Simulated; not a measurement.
# Hyperfine shifts in Na3FePCO7 (Bonshtedtite) from spin-polarised DFT

Wanted: contact shifts and dipolar anisotropies of 31P, 23Na and 13C in paramagnetic Na3FePCO7 (Bonshtedtite) at 320 K.

Main program and level: unnamed code; DFT, PBEsol+U, plane-wave PAW, default files (PAW set soft_2), collinear spin, scalar-relativistic.

## 1. The structure

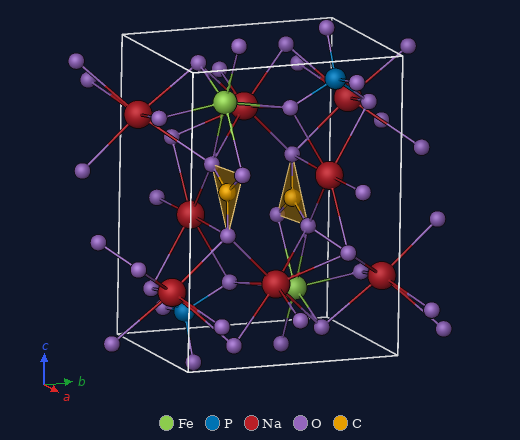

The starting structure, seen slightly off an axis (iron green, phosphorus blue, sodium red, oxygen purple, carbon orange). Some periodic images of atoms are drawn too.

The cell is an entry of the Crystallography Open Database; it need not be the form that is stable at ambient conditions. The atoms were relaxed beforehand at this level of theory at fixed cell, with all moments parallel.

## 2. All moments parallel

The hyperfine field is read from the state with all Fe moments parallel, which stands for the saturated paramagnet. A Hubbard U holds the open shell closer to the ion than the plain functional does, which changes how much spin reaches the ligands.

Input file input.yaml:

```yaml
crystal:
  lattice:
    - [5.137, 0.0, 0.0]
    - [0.0, 6.644, 0.0]
    - [-0.086131215, 0.0, 8.9075835901]
  atoms:
    - { symbol: Fe, position: [0.2786480988, 0.75, 0.1481220738], spin: 4.0 }
    - { symbol: Fe, position: [0.7213519012, 0.25, 0.8518779262], spin: 4.0 }
    - { symbol: P, position: [0.7967521435, 0.75, 0.9123101643] }
    - { symbol: P, position: [0.2032478565, 0.25, 0.0876898357] }
    - { symbol: Na, position: [0.7323428888, 0.75, 0.5815218182] }
    - { symbol: Na, position: [0.2676571112, 0.25, 0.4184781818] }
    - { symbol: Na, position: [0.2493597183, 0.502442597, 0.7651290042] }
    - { symbol: Na, position: [0.7506402817, 0.002442597, 0.2348709958] }
    - { symbol: Na, position: [0.7506402817, 0.497557403, 0.2348709958] }
    - { symbol: Na, position: [0.2493597183, 0.997557403, 0.7651290042] }
    - { symbol: O, position: [0.7916207444, 0.25, 0.4149498206] }
    - { symbol: O, position: [0.2083792556, 0.75, 0.5850501794] }
    - { symbol: O, position: [0.7204469978, 0.5629209102, 0.8159482479] }
    - { symbol: O, position: [0.2795530022, 0.0629209102, 0.1840517521] }
    - { symbol: O, position: [0.2795530022, 0.4370790898, 0.1840517521] }
    - { symbol: O, position: [0.7204469978, 0.9370790898, 0.8159482479] }
    - { symbol: O, position: [0.6602637003, 0.75, 0.0651798688] }
    - { symbol: O, position: [0.3397362997, 0.25, 0.9348201312] }
    - { symbol: O, position: [0.4484176555, 0.75, 0.3765034945] }
    - { symbol: O, position: [0.5515823445, 0.25, 0.6234965055] }
    - { symbol: O, position: [0.0152858455, 0.75, 0.3581500009] }
    - { symbol: O, position: [0.9847141545, 0.25, 0.6418499991] }
    - { symbol: O, position: [0.0967268262, 0.75, 0.937535423] }
    - { symbol: O, position: [0.9032731738, 0.25, 0.062464577] }
    - { symbol: C, position: [0.2236028007, 0.75, 0.4411724439] }
    - { symbol: C, position: [0.7763971993, 0.25, 0.5588275561] }
magnetization:
  spin_polarized: true
kpoints:
  mp_grid: { grid: [5, 4, 3] }
scf:
  lower_state_search: "off"
  occupations: { method: fermi_dirac, width: 0.02 }
hamiltonian:
  xc: pbesol
  hubbard: [{ species: Fe, l: d, u_eff: 4 }]
output:
  efg:
    contact_densities: true
    quadrupole_moments_barn: { Na: 0.104, O: -0.02558 }
  forces: false
  write_density: true
  write_potential: true
  elf: true
  volumetric_format: npy
```

On the command line:

```bash
$ dft run input.yaml --threads 8 --pin off --max-ram 16384MiB --backend cpu --events-out ev --progress --plain --runs-dir out
```

Numbers of over 12 decimals in the logs are rounded to 6 here.

Output:

```text
[a pick of lines, long numbers rounded; other set-up, energy and force rows are left out]
Functional definition: PBEsol
Crystal: 26 atoms, lattice volume = 304.018 Å³
Basis set: ecut = 420 eV, 5931 PW (Γ)
Symmetry: 4 space group operations
Magnetic group: BNS 11.50 (UNI 57), of the structure as read, at distance tolerance 6.7e-5 Å
k-points: 24 of 60
Functional: x = pbesol(κ = 0.804, μ = 0.123457), c = pbesol(β = 0.046)
SCF iter   1: F=—  HF=-27606.575480 eV  |F-HF|=—  |Δ(HF+E_count)|=         —  Δρ=1.94e-1 (↑6.76e-2 ↓1.94e-1)  dr2=2.21e2  dr2_m=1.56e1  M=3.652 μB ∫|m|=4.852 μB  β_m=0.30  ethr=3.10e-3  ⟨swp⟩=6.9  Hψ=25599  notcnv=0  defer=49
preconditioner: auto → Kerker (q_TF=auto, 2.518 Å⁻¹)  [metal: Δε(μ)=0.005 eV  Ē_g=19.239 eV  σ=0.020 eV  W_gap=0.06  n_scr=78 (ndim 8)  ℏωp=26.9 eV  f_vac=0.000  D(μ)=12.35/eV (n_scr^D=106)]
SCF iter   2: F=—  HF=-27593.830355 eV  |F-HF|=—  |Δ(HF+E_count)|=    1.27e1  Δρ=5.25e-2 (↑4.56e-2 ↓5.25e-2)  dr2=2.12e1  dr2_m=4.98e-1  M=8.039 μB ∫|m|=8.164 μB  β_m=0.30  ethr=3.10e-3  ⟨swp⟩=4.4  Hψ=13023  notcnv=0  defer=1026
SCF iter   3: F=—  HF=-27591.113873 eV  |F-HF|=—  |Δ(HF+E_count)|=    2.72e0  Δρ=3.63e-2 (↑2.74e-2 ↓3.63e-2)  dr2=1.01e1  dr2_m=3.99e-1  M=8.000 μB ∫|m|=8.053 μB  β_m=0.30  ethr=3.10e-3  ⟨swp⟩=2.8  Hψ=11723  notcnv=0  defer=1034
SCF iter   4: F=—  HF=-27589.665463 eV  |F-HF|=—  |Δ(HF+E_count)|=    1.45e0  Δρ=2.03e-2 (↑2.03e-2 ↓1.70e-2)  dr2=2.68e0  dr2_m=2.94e-1  M=8.000 μB ∫|m|=8.036 μB  β_m=0.30  ethr=3.10e-3  ⟨swp⟩=3.0  Hψ=11659  notcnv=0  defer=1078
SCF iter   5: F=—  HF=-27589.414401 eV  |F-HF|=—  |Δ(HF+E_count)|=   2.51e-1  Δρ=1.07e-2 (↑1.06e-2 ↓1.07e-2)  dr2=1.13e0  dr2_m=1.46e-1  M=8.000 μB ∫|m|=8.042 μB  β_m=0.47  ethr=1.42e-3  ⟨swp⟩=2.6  Hψ=10174  notcnv=0  defer=1044
SCF iter   6: F=—  HF=-27589.580860 eV  |F-HF|=—  |Δ(HF+E_count)|=   1.66e-1  Δρ=5.16e-3 (↑4.73e-3 ↓5.16e-3)  dr2=5.37e-1  dr2_m=2.02e-2  M=8.000 μB ∫|m|=8.046 μB  β_m=0.66  ethr=6.03e-4  ⟨swp⟩=2.8  Hψ=7158  notcnv=0  defer=1044
SCF iter   7: F=—  HF=-27589.510084 eV  |F-HF|=—  |Δ(HF+E_count)|=   7.08e-2  Δρ=2.17e-3 (↑2.17e-3 ↓2.08e-3)  dr2=1.25e-1  dr2_m=7.56e-4  M=8.000 μB ∫|m|=8.044 μB  β_m=0.80  ethr=2.86e-4  ⟨swp⟩=3.1  Hψ=8478  notcnv=0  defer=1040
preconditioner: auto → Resta (q_TF=auto, 2.518 Å⁻¹)  ε∞=3.1  [insulator: Δε(μ)=3.241 eV  Ē_g=18.628 eV  σ=0.020 eV  W_gap=1.00  n_scr=78 (ndim 8)  ℏωp=26.9 eV  f_vac=0.092  D(μ)=0.00/eV (n_scr^D=0)  ε∞_Penn≈3.1]
SCF iter   8: F=—  HF=-27589.500359 eV  |F-HF|=—  |Δ(HF+E_count)|=   9.72e-3  Δρ=1.63e-3 (↑1.55e-3 ↓1.63e-3)  dr2=3.13e-2  dr2_m=2.63e-4  M=8.000 μB ∫|m|=8.040 μB  β_m=0.81  ethr=6.66e-5  ⟨swp⟩=3.5  Hψ=9601  notcnv=0  defer=1040
SCF iter   9: F=—  HF=-27589.500100 eV  |F-HF|=—  |Δ(HF+E_count)|=   2.59e-4  Δρ=5.22e-4 (↑4.28e-4 ↓5.22e-4)  dr2=2.12e-3  dr2_m=5.89e-5  M=8.000 μB ∫|m|=8.039 μB  β_m=0.78  ethr=1.67e-5  ⟨swp⟩=2.9  Hψ=9739  notcnv=0  defer=1038
SCF iter  10: F=—  HF=-27589.500329 eV  |F-HF|=—  |Δ(HF+E_count)|=   2.29e-4  Δρ=2.61e-4 (↑1.80e-4 ↓2.61e-4)  dr2=4.43e-4  dr2_m=2.66e-5  M=8.000 μB ∫|m|=8.039 μB  β_m=0.88  ethr=1.13e-6  ⟨swp⟩=2.9  Hψ=9730  notcnv=0  defer=1038
SCF iter  11: F=—  HF=-27589.500643 eV  |F-HF|=—  |Δ(HF+E_count)|=   3.14e-4  Δρ=2.15e-4 (↑1.70e-4 ↓2.15e-4)  dr2=2.85e-4  dr2_m=1.28e-5  M=8.000 μB ∫|m|=8.039 μB  β_m=0.85  ethr=2.36e-7  ⟨swp⟩=2.7  Hψ=9131  notcnv=0  defer=1038
SCF iter  12: F=—  HF=-27589.500695 eV  |F-HF|=—  |Δ(HF+E_count)|=   5.19e-5  Δρ=1.19e-4 (↑4.69e-5 ↓1.19e-4)  dr2=2.82e-5  dr2_m=8.25e-6  M=8.000 μB ∫|m|=8.039 μB  β_m=0.93  ethr=1.51e-7  ⟨swp⟩=2.0  Hψ=8795  notcnv=0  defer=1038
SCF iter  13: F=—  HF=-27589.500744 eV  |F-HF|=—  |Δ(HF+E_count)|=   4.91e-5  Δρ=7.83e-5 (↑3.40e-5 ↓7.83e-5)  dr2=1.24e-5  dr2_m=3.61e-6  M=8.000 μB ∫|m|=8.039 μB  β_m=0.96  ethr=1.50e-8  ⟨swp⟩=2.9  Hψ=10663  notcnv=0  defer=1038
SCF iter  14: F=—  HF=-27589.500792 eV  |F-HF|=—  |Δ(HF+E_count)|=   4.76e-5  Δρ=6.23e-5 (↑3.41e-5 ↓6.23e-5)  dr2=1.19e-5  dr2_m=1.86e-6  M=8.000 μB ∫|m|=8.039 μB  β_m=0.98  ethr=6.61e-9  ⟨swp⟩=2.9  Hψ=9987  notcnv=0  defer=1038
SCF iter  15: F=—  HF=-27589.500844 eV  |F-HF|=—  |Δ(HF+E_count)|=   5.26e-5  Δρ=4.23e-5 (↑4.23e-5 ↓3.71e-5)  dr2=1.08e-5  dr2_m=4.31e-7  M=8.000 μB ∫|m|=8.039 μB  β_m=0.90  ethr=6.31e-9  ⟨swp⟩=2.8  Hψ=9863  notcnv=0  defer=1038
SCF iter  16: F=—  HF=-27589.500848 eV  |F-HF|=—  |Δ(HF+E_count)|=   3.80e-6  Δρ=1.99e-5 (↑1.17e-5 ↓1.99e-5)  dr2=1.49e-6  dr2_m=1.75e-7  M=8.000 μB ∫|m|=8.039 μB  β_m=0.94  ethr=5.73e-9  ⟨swp⟩=2.2  Hψ=9564  notcnv=0  defer=1038
SCF iter  17: F=—  HF=-27589.500850 eV  |F-HF|=—  |Δ(HF+E_count)|=   1.83e-6  Δρ=1.44e-5 (↑7.93e-6 ↓1.44e-5)  dr2=6.48e-7  dr2_m=1.05e-7  M=8.000 μB ∫|m|=8.039 μB  β_m=0.97  ethr=7.92e-10  ⟨swp⟩=2.8  Hψ=10031  notcnv=0  defer=1038
SCF iter  18: F=—  HF=-27589.500851 eV  |F-HF|=—  |Δ(HF+E_count)|=   1.10e-6  Δρ=8.38e-6 (↑4.02e-6 ↓8.38e-6)  dr2=1.66e-7  dr2_m=4.20e-8  M=8.000 μB ∫|m|=8.039 μB  β_m=0.98  ethr=3.45e-10  ⟨swp⟩=2.4  Hψ=9401  notcnv=0  defer=1038
SCF iter  19: F=—  HF=-27589.500851 eV  |F-HF|=—  |Δ(HF+E_count)|=   6.03e-7  Δρ=7.30e-6 (↑6.50e-6 ↓7.30e-6)  dr2=3.81e-7  dr2_m=1.05e-8  M=8.000 μB ∫|m|=8.039 μB  β_m=0.84  ethr=5.32e-11  ⟨swp⟩=16.9  Hψ=33179  notcnv=0
[...]
atom   8  Na V_zz =    -0.826378   η = 0.6144   by run symmetry: allowed   C_q = -2.0781 MHz
            electrostatic potential = -978.294148 V   contact ρ = 5875.967049 e/Å³   contact ρ_s (e/Å³): all electrons -0.005557, valence -0.005355
  atom   9  Na V_zz =    -0.826378   η = 0.6144   by run symmetry: allowed   C_q = -2.0781 MHz
            electrostatic potential = -978.294148 V   contact ρ = 5875.967049 e/Å³   contact ρ_s (e/Å³): all electrons -0.005557, valence -0.005355
  atom  10  Na V_zz =    -0.826378   η = 0.6144   by run symmetry: allowed   C_q = -2.0781 MHz
            electrostatic potential = -978.294148 V   contact ρ = 5875.967049 e/Å³   contact ρ_s (e/Å³): all electrons -0.005557, valence -0.005355
  atom  11  O  V_zz =   +11.289841   η = 0.9575   by run symmetry: allowed   C_q = -6.9830 MHz
            electrostatic potential = -619.623712 V   contact ρ = 2142.489740 e/Å³   contact ρ_s (e/Å³): all electrons +0.016091, valence +0.024067
  atom  12  O  V_zz =   +11.289841   η = 0.9575   by run symmetry: allowed   C_q = -6.9830 MHz
            electrostatic potential = -619.623712 V   contact ρ = 2142.489740 e/Å³   contact ρ_s (e/Å³): all electrons +0.016091, valence +0.024067
  atom  13  O  V_zz =    +8.639881   η = 0.1898   by run symmetry: allowed   C_q = -5.3440 MHz
            electrostatic potential = -619.909722 V   contact ρ = 2142.459354 e/Å³   contact ρ_s (e/Å³): all electrons +0.472265, valence +0.518135
  atom  14  O  V_zz =    +8.639881   η = 0.1898   by run symmetry: allowed   C_q = -5.3440 MHz
            electrostatic potential = -619.909722 V   contact ρ = 2142.459354 e/Å³   contact ρ_s (e/Å³): all electrons +0.472265, valence +0.518135
  atom  15  O  V_zz =    +8.639881   η = 0.1898   by run symmetry: allowed   C_q = -5.3440 MHz
            electrostatic potential = -619.909722 V   contact ρ = 2142.459354 e/Å³   contact ρ_s (e/Å³): all electrons +0.472265, valence +0.518135
  atom  16  O  V_zz =    +8.639881   η = 0.1898   by run symmetry: allowed   C_q = -5.3440 MHz
            electrostatic potential = -619.909722 V   contact ρ = 2142.459354 e/Å³   contact ρ_s (e/Å³): all electrons +0.472265, valence +0.518135
  atom  17  O  V_zz =    +8.753029   η = 0.1137   by run symmetry: allowed   C_q = -5.4139 MHz
            electrostatic potential = -620.002405 V   contact ρ = 2142.211847 e/Å³   contact ρ_s (e/Å³): all electrons +0.380817, valence +0.417533
  atom  18  O  V_zz =    +8.753029   η = 0.1137   by run symmetry: allowed   C_q = -5.4139 MHz
            electrostatic potential = -620.002405 V   contact ρ = 2142.211847 e/Å³   contact ρ_s (e/Å³): all electrons +0.380817, valence +0.417533
  atom  19  O  V_zz =   +10.856137   η = 0.7435   by run symmetry: allowed   C_q = -6.7148 MHz
            electrostatic potential = -619.554331 V   contact ρ = 2143.031199 e/Å³   contact ρ_s (e/Å³): all electrons +0.293496, valence +0.338293
  atom  20  O  V_zz =   +10.856137   η = 0.7435   by run symmetry: allowed   C_q = -6.7148 MHz
            electrostatic potential = -619.554331 V   contact ρ = 2143.031199 e/Å³   contact ρ_s (e/Å³): all electrons +0.293496, valence +0.338293
  atom  21  O  V_zz =   +10.994113   η = 0.7428   by run symmetry: allowed   C_q = -6.8001 MHz
            electrostatic potential = -619.570329 V   contact ρ = 2142.982202 e/Å³   contact ρ_s (e/Å³): all electrons +0.234056, valence +0.268272
  atom  22  O  V_zz =   +10.994113   η = 0.7428   by run symmetry: allowed   C_q = -6.8001 MHz
            electrostatic potential = -619.570329 V   contact ρ = 2142.982202 e/Å³   contact ρ_s (e/Å³): all electrons +0.234056, valence +0.268272
  atom  23  O  V_zz =    +8.292512   η = 0.2792   by run symmetry: allowed   C_q = -5.1291 MHz
            electrostatic potential = -619.998949 V   contact ρ = 2142.557493 e/Å³   contact ρ_s (e/Å³): all electrons +0.394227, valence +0.434135
  atom  24  O  V_zz =    +8.292512   η = 0.2792   by run symmetry: allowed   C_q = -5.1291 MHz
            electrostatic potential = -619.998949 V   contact ρ = 2142.557493 e/Å³   contact ρ_s (e/Å³): all electrons +0.394227, valence +0.434135
  atom  25  C  V_zz =    +2.546940   η = 0.0614   by run symmetry: allowed
            electrostatic potential = -408.701397 V   contact ρ = 860.128798 e/Å³   contact ρ_s (e/Å³): all electrons -0.023056, valence -0.022013
  atom  26  C  V_zz =    +2.546940   η = 0.0614   by run symmetry: allowed
            electrostatic potential = -408.701397 V   contact ρ = 860.128798 e/Å³   contact ρ_s (e/Å³): all electrons -0.023056, valence -0.022013
--- Band table (eV; the first three rows and the last of 48) ---
  k-point 0 ↑: bands = ["-82.4505", "-82.4505", "-49.6866", "-49.6866", "-48.2377", "-48.2377", "-47.9588", "-47.9588", "-44.6105", "-44.6104", "-44.1728", "-44.1728", "-44.1690", "-44.1690", "-17.1328", "-17.1088", "-16.7560", "-16.7519", "-16.7177", "-16.7120", "-16.6649", "-16.6599", "-16.3647", "-16.3268", "-16.3210", "-16.3091", "-16.2903", "-16.2883", "-16.2830", "-16.2826", "-16.2611", "-16.2593", "-16.2352",  [...]
  k-point 1 ↑: bands = ["-82.4505", "-82.4505", "-49.6866", "-49.6866", "-48.2377", "-48.2377", "-47.9588", "-47.9588", "-44.6105", "-44.6104", "-44.1728", "-44.1728", "-44.1690", "-44.1690", "-17.1333", "-17.1105", "-16.7560", "-16.7519", "-16.7178", "-16.7120", "-16.6641", "-16.6566", "-16.3849", "-16.3491", "-16.3114", "-16.3022", "-16.2830", "-16.2826", "-16.2820", "-16.2619", "-16.2610", "-16.2594", "-16.2352",  [...]
  k-point 2 ↑: bands = ["-82.4505", "-82.4505", "-49.6866", "-49.6866", "-48.2377", "-48.2377", "-47.9588", "-47.9588", "-44.6105", "-44.6104", "-44.1723", "-44.1722", "-44.1695", "-44.1695", "-17.1302", "-17.1133", "-16.7542", "-16.7514", "-16.7168", "-16.7128", "-16.6624", "-16.6588", "-16.3480", "-16.3319", "-16.3240", "-16.3036", "-16.2933", "-16.2923", "-16.2842", "-16.2820", "-16.2653", "-16.2548", "-16.2465",  [...]
  k-point 23 ↓: bands = ["-78.2404", "-78.2404", "-44.9049", "-44.9049", "-44.6097", "-44.6097", "-44.3712", "-44.3712", "-44.2602", "-44.2602", "-44.1709", "-44.1709", "-44.1702", "-44.1702", "-17.1629", "-17.1629", "-16.7521", "-16.7521", "-16.7198", "-16.7198", "-16.5572", "-16.5572", "-16.3443", "-16.3443", "-16.3035", "-16.3035", "-16.3012", "-16.3012", "-16.2842", "-16.2842", "-16.2766", "-16.2766", "-16.2397", [...]
Occupation matrices written to <dir>
[key lines of the parts left out:]
SCF converged after 20 iterations
Magnetization: 8.0000 μB (98.0000 up, 90.0000 down)
Free energy (F): -27589.500852 eV
Fermi energy:    7.198469 eV
```

It took 45 s on 8 threads of Arm Neoverse V1, shared host; peak memory 2.8 GiB.

The cell holds 8.00 μB on 2 Fe, so S = 2.00. The contact field is B = (2μ₀/3) μB ρ_s, 7.769 T for 1 e/Å³, and A_iso = γB/(2πS) sums over all ions. The valence part leaves out the polarisation of the shells that the files keep in the core (H has none; for Li and Na most or all inner electrons count as valence):

| site | atom | atoms in cell | links to Fe | field (T) | valence part (T) | A_iso (MHz) |
| --- | --- | --- | --- | --- | --- | --- |
| P | 3 | 2 | 4 Fe through links of 124° (1) and 135 to 138° (3) | 1.61 | 1.58 | 13.9 |
| Na(1) | 5 | 2 | 4 Fe through links of 129° (2), 164° (1) and 180° (1) | 0.189 | 0.187 | 1.06 |
| Na(2) | 7 | 4 | 3 Fe through links of 78 to 83° (3), 87° (2) and 116° (1) | -0.0432 | -0.0416 | -0.243 |
| C | 25 | 2 | 1 Fe through links of 89 to 94° (2) | -0.179 | -0.171 | -0.959 |
| O(1) | 11 | 2 | no Fe within 3.2 Å | 0.125 | 0.187 | -0.361 |
| O(2) | 13 | 4 | bonded to 1 Fe at 2.10 Å | 3.67 | 4.03 | -10.6 |
| O(3) | 17 | 2 | bonded to 1 Fe at 2.10 Å | 2.96 | 3.24 | -8.54 |
| O(4) | 19 | 2 | bonded to 1 Fe at 2.21 Å | 2.28 | 2.63 | -6.58 |
| O(5) | 21 | 2 | bonded to 1 Fe at 2.32 Å | 1.82 | 2.08 | -5.25 |
| O(6) | 23 | 2 | bonded to 1 Fe at 2.09 Å | 3.06 | 3.37 | -8.84 |

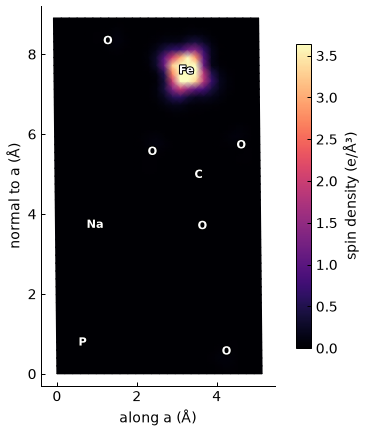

Spin density in the ac plane at fractional y = 0.250, with atoms of Fe and P and Na and O and C within 0.2 Å of it. The map starts off the cell's origin, so that atoms lie inside it.

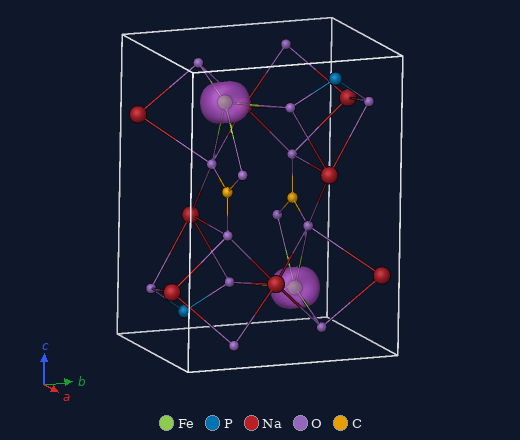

Surface of spin density = 0.65 e/Å³, which holds about 70 % of the integral of its size.

(Part 1 of 2 ends here.)

[Logs are printed without paths, hosts, clocks, repeated set-up lines and the standing remarks that a program may print on its own settings, such as how far it seeks lower states.]

[Hosts, paths, dates, database ids (printed as entryN), source tags and the programs' standing remarks are cut or masked in the printed files.]
